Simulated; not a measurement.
# Infrared lines of AlN

AlN, cubic, space group F4̄3m (No. 216), with a = 4.370 Å. Zone-centre modes computed with r²SCAN by linear response, at the computed lattice constants. Each line is drawn with a width of 12 cm⁻¹, chosen for the plot; the lines are those of transverse modes, and the longitudinal ones of polar modes lie higher.

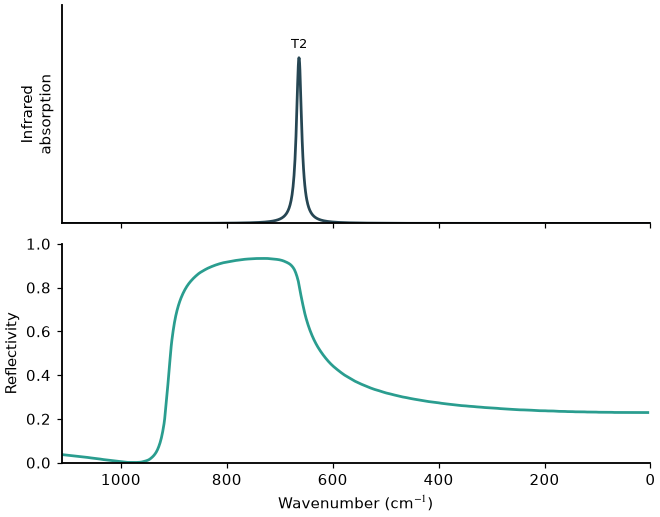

With two atoms in the primitive cell there are 3 optical modes. The two transverse ones lie at 663.6 cm⁻¹; the longitudinal one is lifted by its electric field. The vibrations raise the dielectric constant from 4.26 (electrons alone) to 8.02. By the Lyddane–Sachs–Teller relation the longitudinal partner of the single infrared mode then lies at 911 cm⁻¹. More than 80 % of the light is reflected from about 665 to 875 cm⁻¹: the reststrahlen band. The reflectivity treats each mode as an oscillator whose damping is assumed to be 2 % of its frequency.

This is not the usual form of AlN, which has the space group P6₃mc.

The run (DFPT phonons, r2SCAN, AlN, 2 atoms, k-mesh 8×8×8, cutoff 500 eV) took 15 s on 4 threads of Arm Neoverse V1, shared host.
